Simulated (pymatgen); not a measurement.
# CdBr₂ in two crystal structures

CdBr₂ is shown here in two structures: trigonal R3̄m with a = 3.950 Å and c = 18.670 Å, and hexagonal P6₃mc with a = 3.985 Å and c = 12.561 Å. Both patterns are computed, not measured: kinematic X-ray intensities for Co Kα radiation (1.7903 Å) from 10° to 70°, with the atoms at rest and neutral spherical atoms. Lines under 2 % of the strongest are left out.

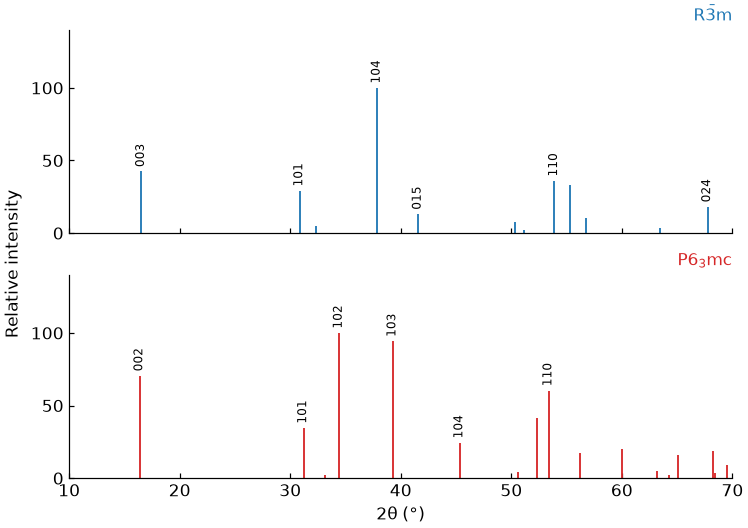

A line at 37.86° (100 %) points to R3̄m: P6₃mc has none within 0.6° of it. A line at 34.43° (100 %) points to P6₃mc: R3̄m has none within 0.6° of it. The R3̄m form takes 28.0 Å³ an atom, the P6₃mc form 28.8 Å³. The simulation doesn't tell which of the two is stable.

Run times and hardware (pymatgen, X-ray powder pattern, CdBr2): 2 runs, 2.7 to 2.8 s each, on 1 thread of Arm Neoverse N1, shared host.
